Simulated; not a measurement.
# BaZrO3: testing the settings of optics runs

Aim: run 4 optics inputs for BaZrO3 as typed, and read from each log whether it ends well.

Method: plane waves, PAW; the settings change from run to run, as each input shows.

### 1 The structure to begin with

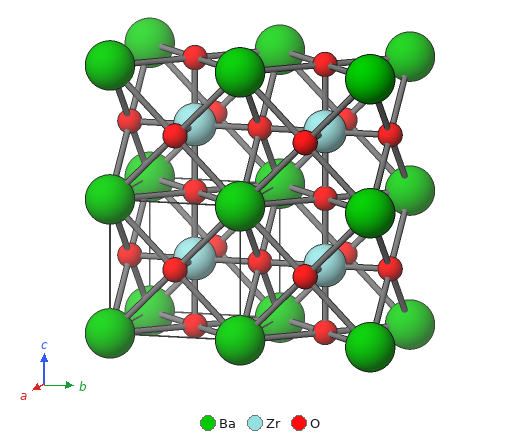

Start, viewed slightly off an axis; barium green, zirconium light teal, oxygen red. 1×2×2 cells are drawn. Atoms on the faces are drawn again on the opposite ones.

Structure file:

```
CELL_PARAMETERS angstrom
4.20535 0.00000 0.00000
0.00000 4.20535 0.00000
0.00000 0.00000 4.20535
ATOMIC_POSITIONS crystal
Ba 0.00000 0.00000 0.00000
Zr 0.50000 0.50000 0.50000
O 0.00000 0.50000 0.50000
O 0.50000 0.00000 0.50000
O 0.50000 0.50000 0.00000
```

Cell and atoms come from an earlier r2SCAN relaxation. No run includes spin-orbit coupling, which matters for Ba.

For scale, an earlier run with the standard settings (PBE, 6×6×6, gaussian width 0.1 eV, scissors 0 eV) gave ε∞ 4.99; tallest peak of ε₂: 9.4 at 6.25 eV.

### 2 Input 1

input.yaml reads:

```yaml
crystal:
  lattice:
    - [4.2053518218, 0.0, 0.0]
    - [0.0, 4.2053518218, 0.0]
    - [0.0, 0.0, 4.2053518218]
  atoms:
    - { symbol: Ba, position: [0.0, 0.0, 0.0] }
    - { symbol: Zr, position: [0.5, 0.5, 0.5] }
    - { symbol: O, position: [0.0, 0.5, 0.5] }
    - { symbol: O, position: [0.5, 0.0, 0.5] }
    - { symbol: O, position: [0.5, 0.5, 0.0] }
kpoints:
  mp_grid: { grid: [4, 4, 4] }
hamiltonian:
  xc: r2scan
scf:
  occupations: { method: fixed }
output:
  optics:
    e_range: [0.5, 10]
    de: 0.1
    sigma: 5
    scissors: 0
    scheme: fermi_dirac
    bands: { spectra_wanted_up_to: 10 }
```

Launch:

```console
dft run input.yaml --threads 2 --pin off --max-ram 20275MiB --backend cpu --events-out ev --progress --plain --runs-dir out
```

What it wrote:

```text
Engine: dft, x86_64-unknown-linux-gnu
Pseudopotentials: kind: paw
Pseudopotential: Ba, paw, valence charge 10, recommended cutoff 500 eV (meta_gga), Ba.paw
Pseudopotential: Zr, paw, valence charge 12, recommended cutoff 500 eV (meta_gga), Zr.paw
Pseudopotential: O, paw, valence charge 6, recommended cutoff 500 eV (meta_gga), O.paw
Functional definition: r2SCAN
  parameter k0 = 0.174
  parameter k1 = 0.065
  parameter a1 = 4.9479
  exchange = r2scan_x(k0 = k0, k1 = k1, a1 = a1)
  correlation = r2scan_c
Crystal: 5 atoms, lattice volume = 74.372 Å³
Basis set: ecut = 500 eV, 1863 PW (Γ), exchange–correlation on 128×128×128 points (64 copies of the dense FFT grid, shifted against one another)
Bands: 25, of which v1, the nominal top of the filled ones, is band 20 counted from 1 (19 counted from 0)
Symmetry: 48 space group operations
Space group: Pm-3m (ITA 221), of the structure as read, at distance tolerance 4.2e-5 Å
k-points: 10 of 64
Non-local potential: Ba, projectors of the file, l = 0: 3, l = 1: 2, l = 2: 2, l = 3: 2
Non-local potential: Zr, projectors of the file, l = 0: 3, l = 1: 2, l = 2: 2, l = 3: 2
Non-local potential: O, projectors of the file, l = 0: 2, l = 1: 2, l = 2: 1
PAW form: soft (Blöchl's): semilocal exchange-correlation on the pseudo side does not see the compensation charge
PAW frozen core: Ba, regenerated for the run's functional (the file was generated under x = pbe(κ = 0.804, μ = 0.2195149727645171), c = pbe(β = 0.06672455060314922))
PAW frozen core: Zr, regenerated for the run's functional (the file was generated under x = pbe(κ = 0.804, μ = 0.2195149727645171), c = pbe(β = 0.06672455060314922))
PAW frozen core: O, regenerated for the run's functional (the file was generated under x = pbe(κ = 0.804, μ = 0.2195149727645171), c = pbe(β = 0.06672455060314922))
PAW one-centre angular grid: Ba, 302 points (default); XC on 160 Gauss nodes
PAW one-centre angular grid: Zr, 590 points (default); XC on 160 Gauss nodes
PAW one-centre angular grid: O, 302 points (default); XC on 160 Gauss nodes
Initial density: superposition of atomic densities (neutral atoms: chi_scale 0, normalization atom), corrected by the library's trained network
Initial wavefunctions: pseudopotential atomic-orbital guess
Functional: x = r2scan, c = r2scan; τ floored in thin density (d = 2e-4 eV/Å³)
SCF iter   1: F=—  HF=-11875.308342 eV  |F-HF|=—  |Δ(HF+E_count)|=         —  Δρ=1.18e-2  dr2=1.38e-1  dr2_τ=2.27e-1  ethr=1.77e-3  ⟨swp⟩=4.4  Hψ=1052  notcnv=0  defer=23
preconditioner: auto → Resta (q_TF=auto, 2.460 Å⁻¹)  ε∞=3.4  [insulator: Δε(μ)=4.023 eV  Ē_g=17.155 eV  n_scr=18 (ndim 8)  ℏωp=26.5 eV  f_vac=0.000  ε∞_Penn≈3.4]
SCF iter   2: F=—  HF=-11875.416804 eV  |F-HF|=—  |Δ(HF+E_count)|=   1.08e-1  Δρ=5.75e-3  dr2=1.03e-2  dr2_τ=5.49e-3  ethr=3.44e-4  ⟨swp⟩=2.6  Hψ=518  notcnv=0  defer=25
SCF iter   3: F=—  HF=-11875.415408 eV  |F-HF|=—  |Δ(HF+E_count)|=   1.40e-3  Δρ=2.39e-3  dr2=2.69e-3  dr2_τ=2.80e-4  ethr=2.57e-5  ⟨swp⟩=2.2  Hψ=464  notcnv=0  defer=27
SCF iter   4: F=—  HF=-11875.414923 eV  |F-HF|=—  |Δ(HF+E_count)|=   4.84e-4  Δρ=3.96e-4  dr2=6.09e-5  dr2_τ=1.26e-5  ethr=6.73e-6  ⟨swp⟩=2.6  Hψ=406  notcnv=0  defer=27
SCF iter   5: F=—  HF=-11875.414947 eV  |F-HF|=—  |Δ(HF+E_count)|=   2.34e-5  Δρ=8.26e-5  dr2=4.74e-6  dr2_τ=3.19e-7  ethr=1.52e-7  ⟨swp⟩=2.1  Hψ=401  notcnv=0  defer=23
SCF iter   6: F=—  HF=-11875.414950 eV  |F-HF|=—  |Δ(HF+E_count)|=   2.82e-6  Δρ=1.51e-5  dr2=1.66e-7  dr2_τ=1.92e-8  ethr=1.18e-8  ⟨swp⟩=2.0  Hψ=430  notcnv=0  defer=11
SCF iter   7: F=—  HF=-11875.414951 eV  |F-HF|=—  |Δ(HF+E_count)|=   1.29e-6  Δρ=2.53e-6  dr2=5.28e-9  dr2_τ=3.13e-10  ethr=4.16e-10  ⟨swp⟩=2.1  Hψ=343  notcnv=0  defer=10
SCF iter   8: F=—  HF=-11875.414951 eV  |F-HF|=—  |Δ(HF+E_count)|=  1.26e-10  Δρ=2.96e-7  dr2=6.46e-11  dr2_τ=5.05e-12  ethr=1.32e-11  ⟨swp⟩=2.2  Hψ=361  notcnv=0  defer=10
SCF iter   9: F=-11875.414951 eV  HF=-11875.414951 eV  |F-HF|=0.00e0  |Δ(HF+E_count)|=  2.36e-11  Δρ=4.12e-8  dr2=1.15e-12  dr2_τ=1.57e-13  ethr=1.00e-12  ⟨swp⟩=8.9  Hψ=1191  notcnv=0
SCF 1 converged in 9 iterations: F = -11875.414951 eV  dr2 = 1.15e-12
NSCF: frozen V_eff on 10 k-points
Optics k sum: 0 of 10 k-points
[...]
output.optics: what the bands over the 113 summed would add to eps1, eps2 and the energy-loss function is held between a lower and an upper bound (2 Lanczos steps). eps1, eps2 and their loss function (loss_summed_bands) are given on every row as the summed bands alone make them. Along an axis, on a row where the two bounds hold the loss function to about 1 % of the greater of itself and 0.5 % of |1/eps|, its cell (loss_completed) is given, with the completed eps1 and eps2 that it is formed of (a cell that is left empty reads nan in the table and null in the record). The two bounds hold it so along every axis on all 96 rows up to 10.000 eV. The run works to bound the rows up to 10.000 eV and no higher ones: a peak of the loss function over that energy may be left empty with no warning. To have the run work for it, set output.optics.bands.spectra_wanted_up_to to a higher energy. perfect_screening_sum, loss_f_sum_n_eff and, beside carriers, perfect_screening_limit are those of loss_summed_bands: over the bounded function the two sums would run over rows that are not all bounded, and lack what the bands left out lay past the top of the energy grid. Bounded is said of the bands left out alone, which are those that the basis at basis.ecutwfc holds: it says nothing of that cutoff, of the k-point mesh, of what the sum inside its cells errs by (eps2_relative_error), of the factors of all_electron_strengths, nor of how far the SCF is converged. The bands left out are taken at the k-points, and what their mean over the points' cells stands off that by is in neither bound: the run's estimate of it, which the test of a row counts in, is 0.00 % of |eps| at the most among the values given; where the mean stood off by over 0.5 % the points' spread read 0.1 to 3 times that
SCF converged after 9 iterations
Free energy (F): -11875.414951 eV
Harris-Foulkes:  -11875.414951 eV  (|F-HF|=0.00e0)
Internal energy: -11875.414951 eV  (E = F + TS)
E sigma→0 (E₀):  -11875.414951 eV
Fermi energy:    9.394156 eV
--- Per-component energies (eV) ---
  E_band       = -125.963216
  E_kinetic    = 1035.267025
  E_local      = -1951.584165  (includes V_loc(G=0)·N_el)
  E_nonlocal   = 272.150044
  E_hartree    = 692.468354
  E_xc         = -538.160178
  E_vxc        = -682.763725  (∫ρ·V_xc dr)
  E_paw        = -8700.567312  (= ΣΔE_a)
  E_vpaw       = -224.273289  (= ΣTr[D̂ρ^β])
  E_aug_tail   = 0.003019  (compensation charges beyond the density's cutoff)
  E_vtau       = 40.301143  (kinetic-family band-sum trace: ∫τ·v_τ [+ j·A + Jᵃ·Aᵃ] dr)
  E_ewald      = -2684.801588
  E_core_change = -0.190148  (= ΣΔE_core)
  E_smearing   = -0.000000  (= −TS)
  E_closure    = 0.000000  (closes the sum)
  Σ components = -11875.414951   (vs F -11875.414951, Δ=0.00e0)
--- Band table (eV; the first three rows and the last of 10) ---
  k-point 0: bands = ["-39.1544", "-16.5826", "-16.5826", "-16.5826", "-16.5008", "-7.8995", "-7.6542", "-7.6542", "-1.2398", "-1.2398", "-1.2398", "7.9213", "7.9213", "7.9213", "8.3823", "8.3823", "8.3823", "9.1663", "9.1663", "9.1663", "13.1198", "13.1198", "13.1198", "14.6306", "14.6306"]
  k-point 1: bands = ["-39.1527", "-16.8008", "-16.5792", "-16.5792", "-16.3887", "-7.9495", "-7.6445", "-7.2160", "-1.2043", "-1.2043", "-1.1530", "6.9117", "7.7459", "7.7459", "7.9757", "7.9757", "8.0553", "8.1568", "9.0148", "9.0148", "13.2854", "14.2785", "14.2785", "15.4629", "15.5430"]
  k-point 2: bands = ["-39.1510", "-16.9495", "-16.5758", "-16.5758", "-16.3382", "-8.0568", "-7.6347", "-6.6780", "-1.1681", "-1.1681", "-1.0670", "5.7074", "7.5146", "7.5146", "7.6727", "7.6910", "7.6910", "7.7728", "8.9249", "8.9249", "13.4781", "15.5607", "15.5607", "16.3947", "16.7205"]
  k-point 9: bands = ["-39.1445", "-16.8385", "-16.8385", "-16.8385", "-16.3692", "-6.7013", "-6.7013", "-6.7013", "-1.7090", "-1.7090", "-1.7090", "5.6098", "5.6098", "5.9100", "6.8858", "6.8858", "6.8858", "9.3942", "9.3942", "9.3942", "16.0510", "16.0510", "16.0510", "16.8481", "16.8481"]
```

It took 14 s on 2 threads of AMD EPYC 7R13 (Zen 3), shared host; peak memory 0.94 GiB.

optics.tsv begins:

```
# eps_inf(xx yy zz) = 3.809315 3.809315 3.809315
# eps_inf_bands = all
# eps_inf_summed_bands(xx yy zz) = 3.796767 3.796767 3.796767
# eps_inf_completed(xx yy zz) = 3.809315 3.809315 3.809315
# eps2_relative_error = 0.0002
# eps_inf_relative_error = 0.0052
# f_sum_n_eff(xx yy zz) = 35.930049 35.930049 35.930049 of n_electrons = 40.000000
# n_bands = 113
# n_bands_set_by = photon_energy
# valid_up_to_ev = 7.688528
# least_direct_gap_ev = 3.953533e0 at k(fractional) = 0.000000 0.000000 0.000000, k_point = 0, channel = 0, bands = 19 20 (counted from 0)
```

The dielectric function from optics.tsv (isotropic), one row in 3, cut at 7.6 eV, above which the bands summed leave lines out:

```
E (eV)  ε₂ xx  ε₁ xx
  0.50   0.13   3.79
  0.80   0.21   3.79
  1.10   0.29   3.78
  1.40   0.36   3.76
  1.70   0.44   3.75
  2.00   0.52   3.73
  2.30   0.59   3.71
  2.60   0.67   3.69
  2.90   0.74   3.66
  3.20   0.81   3.63
  3.50   0.88   3.60
  3.80   0.95   3.56
  4.10   1.02   3.53
  4.40   1.08   3.49
  4.70   1.15   3.45
  5.00   1.21   3.40
  5.30   1.27   3.36
  5.60   1.33   3.31
  5.90   1.38   3.26
  6.20   1.43   3.21
  6.50   1.48   3.15
  6.80   1.53   3.10
  7.10   1.58   3.04
  7.40   1.62   2.98
```

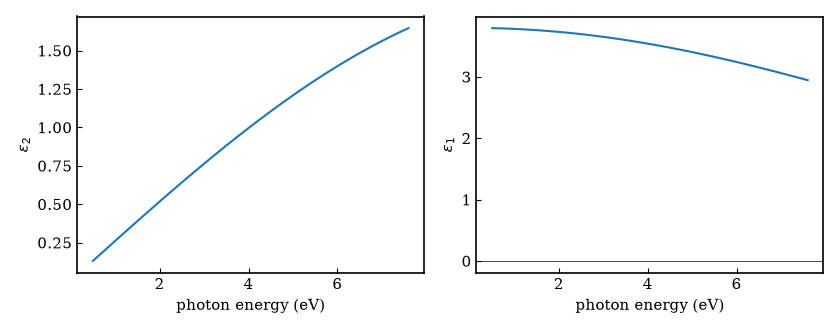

Imaginary (left) and real part (right) of the dielectric function.

**Diagnosis.** No error, yet the numbers are spoiled by the input. A broadening of 5 eV washes out every line. To mend it, take about 0.1 eV.

### 3 Input 2

Edit input.yaml of step 2 so:

```diff
@@ -14,3 +14,3 @@
 hamiltonian:
-  xc: r2scan
+  xc: pbe
 scf:
@@ -19,7 +19,7 @@
   optics:
-    e_range: [0.5, 10]
+    e_range: [2, 30]
     de: 0.1
-    sigma: 5
+    sigma: 0.03
     scissors: 0
-    scheme: fermi_dirac
-    bands: { spectra_wanted_up_to: 10 }
+    scheme: gaussian
+    bands: { spectra_wanted_up_to: 30 }
```

Launch:

```console
dft run input.yaml --threads 2 --pin off --max-ram 20275MiB --backend cpu --events-out ev --progress --plain --runs-dir out
```

What it wrote:

```text
[... 2 set-up lines as earlier in the session ...]
Pseudopotential: Ba, paw, valence charge 10, recommended cutoff 420 eV (normal), Ba.paw
Pseudopotential: Zr, paw, valence charge 12, recommended cutoff 420 eV (normal), Zr.paw
Pseudopotential: O, paw, valence charge 6, recommended cutoff 420 eV (normal), O.paw
Functional definition: PBE
  parameter kappa = 0.804
  parameter beta = 0.06672455060314922
  exchange = pbe_x(kappa = kappa, mu = beta*pi^2/3)
  correlation = pbe_c(beta = beta)
Crystal: 5 atoms, lattice volume = 74.372 Å³
Basis set: ecut = 420 eV, 1419 PW (Γ)
Bands: 25, of which v1, the nominal top of the filled ones, is band 20 counted from 1 (19 counted from 0)
[... 2 set-up lines as earlier in the session ...]
k-points: 10 of 64
[... 4 set-up lines as earlier in the session ...]
PAW one-centre angular grid: Ba, 194 points (default); XC on 64 Gauss nodes
PAW one-centre angular grid: Zr, 590 points (default); XC on 64 Gauss nodes
PAW one-centre angular grid: O, 110 points (default); XC on 64 Gauss nodes
[... 2 set-up lines as earlier in the session ...]
Functional: x = pbe(κ = 0.804, μ = 0.2195149727645171), c = pbe(β = 0.06672455060314922)
SCF iter   1: F=—  HF=-11844.676060 eV  |F-HF|=—  |Δ(HF+E_count)|=         —  Δρ=6.52e-4  dr2=8.93e-5  ethr=1.77e-3  ⟨swp⟩=4.3  Hψ=1072  notcnv=0  defer=20
preconditioner: auto → Resta (q_TF=auto, 2.460 Å⁻¹)  ε∞=3.7  [insulator: Δε(μ)=3.204 eV  Ē_g=16.110 eV  n_scr=18 (ndim 8)  ℏωp=26.5 eV  f_vac=0.000  ε∞_Penn≈3.7]
SCF iter   2: F=—  HF=-11844.676141 eV  |F-HF|=—  |Δ(HF+E_count)|=   8.04e-5  Δρ=4.12e-4  dr2=5.34e-5  ethr=2.23e-7  ⟨swp⟩=3.0  Hψ=611  notcnv=0  defer=26
SCF iter   3: F=—  HF=-11844.676247 eV  |F-HF|=—  |Δ(HF+E_count)|=   1.07e-4  Δρ=2.16e-4  dr2=1.99e-5  ethr=1.33e-7  ⟨swp⟩=2.0  Hψ=390  notcnv=0  defer=24
SCF iter   4: F=—  HF=-11844.676258 eV  |F-HF|=—  |Δ(HF+E_count)|=   1.08e-5  Δρ=5.70e-5  dr2=9.32e-7  ethr=4.97e-8  ⟨swp⟩=2.0  Hψ=333  notcnv=0  defer=16
SCF iter   5: F=—  HF=-11844.676260 eV  |F-HF|=—  |Δ(HF+E_count)|=   1.80e-6  Δρ=1.30e-5  dr2=9.19e-8  ethr=2.33e-9  ⟨swp⟩=2.3  Hψ=439  notcnv=0  defer=14
SCF iter   6: F=—  HF=-11844.676260 eV  |F-HF|=—  |Δ(HF+E_count)|=   1.81e-8  Δρ=2.31e-6  dr2=4.46e-9  ethr=2.30e-10  ⟨swp⟩=2.1  Hψ=354  notcnv=0  defer=14
SCF iter   7: F=—  HF=-11844.676260 eV  |F-HF|=—  |Δ(HF+E_count)|=  1.15e-10  Δρ=7.30e-7  dr2=4.37e-10  ethr=1.11e-11  ⟨swp⟩=2.1  Hψ=387  notcnv=0  defer=14
SCF iter   8: F=—  HF=-11844.676260 eV  |F-HF|=—  |Δ(HF+E_count)|=  5.82e-11  Δρ=2.29e-7  dr2=4.43e-11  ethr=1.09e-12  ⟨swp⟩=2.1  Hψ=355  notcnv=0  defer=14
SCF iter   9: F=-11844.676260 eV  HF=-11844.676260 eV  |F-HF|=7.28e-12  |Δ(HF+E_count)|=  1.09e-11  Δρ=1.03e-7  dr2=8.99e-12  ethr=1.00e-12  ⟨swp⟩=9.1  Hψ=1082  notcnv=0
SCF 1 converged in 9 iterations: F = -11844.676260 eV  dr2 = 8.99e-12
NSCF: frozen V_eff on 10 k-points
Optics k sum: 0 of 10 k-points
[...]
output.optics: what the bands over the 82 summed would add to eps1, eps2 and the energy-loss function is held between a lower and an upper bound (6 Lanczos steps). eps1, eps2 and their loss function (loss_summed_bands) are given on every row as the summed bands alone make them. Along an axis, on a row where the two bounds hold the loss function to about 1 % of the greater of itself and 0.5 % of |1/eps|, its cell (loss_completed) is given, with the completed eps1 and eps2 that it is formed of (a cell that is left empty reads nan in the table and null in the record). The two bounds hold it so along every axis on all 281 rows up to 30.000 eV. The run works to bound the rows up to 30.000 eV and no higher ones: a peak of the loss function over that energy may be left empty with no warning. To have the run work for it, set output.optics.bands.spectra_wanted_up_to to a higher energy. perfect_screening_sum, loss_f_sum_n_eff and, beside carriers, perfect_screening_limit are those of loss_summed_bands: over the bounded function the two sums would run over rows that are not all bounded, and lack what the bands left out lay past the top of the energy grid. Bounded is said of the bands left out alone, which are those that the basis at basis.ecutwfc holds: it says nothing of that cutoff, of the k-point mesh, of what the sum inside its cells errs by (eps2_relative_error), of the factors of all_electron_strengths, nor of how far the SCF is converged. The bands left out are taken at the k-points, and what their mean over the points' cells stands off that by is in neither bound: the run's estimate of it, which the test of a row counts in, is 0.07 % of |eps| at the most among the values given; where the mean stood off by over 0.5 % the points' spread read 0.1 to 3 times that
SCF converged after 9 iterations
Free energy (F): -11844.676260 eV
Harris-Foulkes:  -11844.676260 eV  (|F-HF|=7.28e-12)
Internal energy: -11844.676260 eV  (E = F + TS)
E sigma→0 (E₀):  -11844.676260 eV
Fermi energy:    9.702178 eV
--- Per-component energies (eV) ---
  E_band       = -96.638135
  E_kinetic    = 1032.766459
  E_local      = -1951.481905  (includes V_loc(G=0)·N_el)
  E_nonlocal   = 275.887024
  E_hartree    = 691.213230
  E_xc         = -555.965127
  E_vxc        = -615.323056  (∫ρ·V_xc dr)
  E_paw        = -8652.301731  (= ΣΔE_a)
  E_vpaw       = -220.920400  (= ΣTr[D̂ρ^β])
  E_aug_tail   = 0.007378  (compensation charges beyond the density's cutoff)
  E_ewald      = -2684.801588
  E_smearing   = -0.000000  (= −TS)
  E_closure    = 0.000000  (closes the sum)
  Σ components = -11844.676260   (vs F -11844.676260, Δ=0.00e0)
--- Band table (eV; the first three rows and the last of 10) ---
  k-point 0: bands = ["-37.3510", "-15.5058", "-15.5020", "-15.5020", "-15.5020", "-6.6187", "-6.3366", "-6.3366", "-0.6495", "-0.6495", "-0.6495", "8.2585", "8.2585", "8.2585", "8.7185", "8.7185", "8.7185", "9.4947", "9.4947", "9.4947", "12.9126", "12.9126", "12.9126", "14.4358", "14.4358"]
  k-point 1: bands = ["-37.3495", "-15.7224", "-15.4986", "-15.4986", "-15.3750", "-6.6673", "-6.3261", "-5.9307", "-0.6155", "-0.6155", "-0.5550", "7.2730", "8.0774", "8.0774", "8.2882", "8.2882", "8.3784", "8.4602", "9.3461", "9.3461", "13.0781", "14.0789", "14.0789", "15.2602", "15.3148"]
  k-point 2: bands = ["-37.3480", "-15.8521", "-15.4953", "-15.4953", "-15.3288", "-6.7778", "-6.3155", "-5.4161", "-0.5809", "-0.5809", "-0.4618", "6.0951", "7.8409", "7.8409", "7.9638", "7.9954", "7.9954", "8.0885", "9.2616", "9.2616", "13.2717", "15.3508", "15.3508", "16.1775", "16.4205"]
  k-point 9: bands = ["-37.3423", "-15.7223", "-15.7223", "-15.7223", "-15.3811", "-5.4357", "-5.4357", "-5.4357", "-1.1238", "-1.1238", "-1.1238", "6.0230", "6.0230", "6.2385", "7.2130", "7.2130", "7.2130", "9.7022", "9.7022", "9.7022", "15.7294", "15.7294", "15.7294", "16.6085", "16.6085"]
```

It took 14 s on 2 threads of AMD EPYC 7R13 (Zen 3), shared host; peak memory 0.91 GiB.

From the head of optics.tsv:

```
# eps_inf(xx yy zz) = 4.990106 4.990106 4.990106
# eps_inf_bands = all
# eps_inf_summed_bands(xx yy zz) = 4.960830 4.960830 4.960830
# eps_inf_completed(xx yy zz) = 4.990106 4.990106 4.990106
# eps2_relative_error = 0.0027
# eps_inf_relative_error = 0.0038
# f_sum_n_eff(xx yy zz) = 31.962612 31.962612 31.962612 of n_electrons = 40.000000
# n_bands = 82
# n_bands_set_by = photon_energy
# valid_up_to_ev = 39.527874
# least_direct_gap_ev = 3.417964e0 at k(fractional) = 0.000000 0.000000 0.000000, k_point = 0, channel = 0, bands = 19 20 (counted from 0)
```

The dielectric function from optics.tsv (isotropic), one row in 17 (narrow peaks fall between the rows):

```
E (eV)  ε₂ xx  ε₁ xx
  3.20   0.00   6.20
  4.90   3.63   7.55
  6.60   3.94   0.42
  8.30   4.20   0.91
 10.00   5.52  -0.86
 11.70   1.65  -0.95
 13.40   0.76   0.85
 15.10   0.65   2.14
 16.80   2.60   2.25
 18.50   3.46  -0.17
 20.20   1.20  -0.34
 21.90   1.03  -0.50
 23.60   0.47  -0.12
 25.30   0.42   0.17
 27.00   0.37   0.52
 28.70   0.56   1.08
```

Tallest peaks of ε₂: 9.8 at 6.20 eV, 8.3 at 7.90 eV, 7.6 at 9.30 eV.

(Continued in part 2 of 2.)
